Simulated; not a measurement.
# Neighbours in CaIn, shell by shell

CaIn (space group Pm3̄m, No. 221); a = 3.792 Å. This is the relaxed structure, by PBEsol.

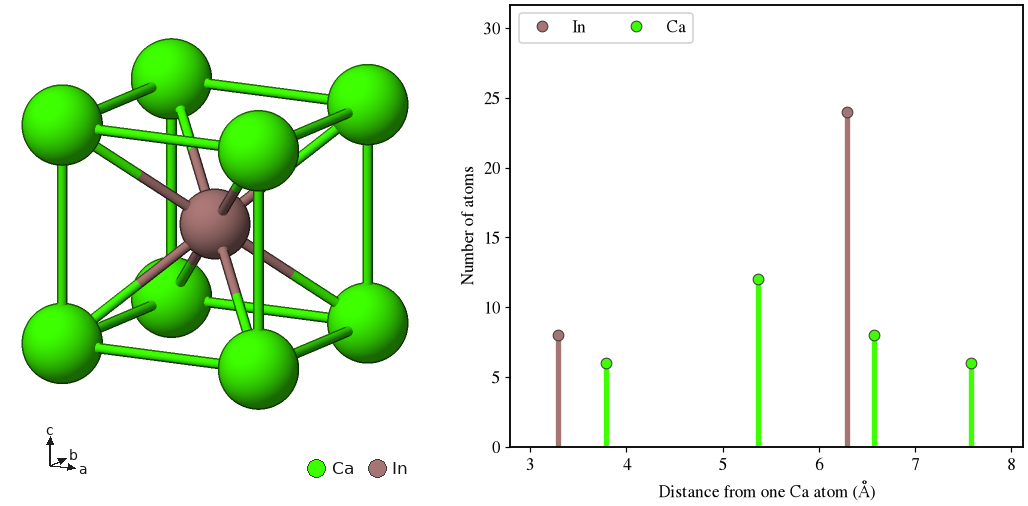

Counting outward from one Ca, the atoms come in shells: 8 In at 3.28 Å, 6 Ca at 3.79 Å, 12 Ca at 5.36 Å and 24 In at 6.29 Å. These are the distances at which a pair distribution function of the crystal peaks. The nearest other Ca atoms lie 3.79 Å away, 1.15 times as far as the first shell.

| distance (Å) | element | atoms |
| --- | --- | --- |
| 3.284 | In | 8 |
| 3.792 | Ca | 6 |
| 5.363 | Ca | 12 |
| 6.289 | In | 24 |
| 6.568 | Ca | 8 |
| 7.584 | Ca | 6 |

The structure is taken as given: this run doesn't tell whether it is the form that the compound takes at room conditions.

Run time: 2.5 s on 4 threads of Arm Neoverse V2, shared host (cell relaxation, PBEsol, CaIn, 2 atoms, k-mesh 12×12×12, cutoff 420 eV).
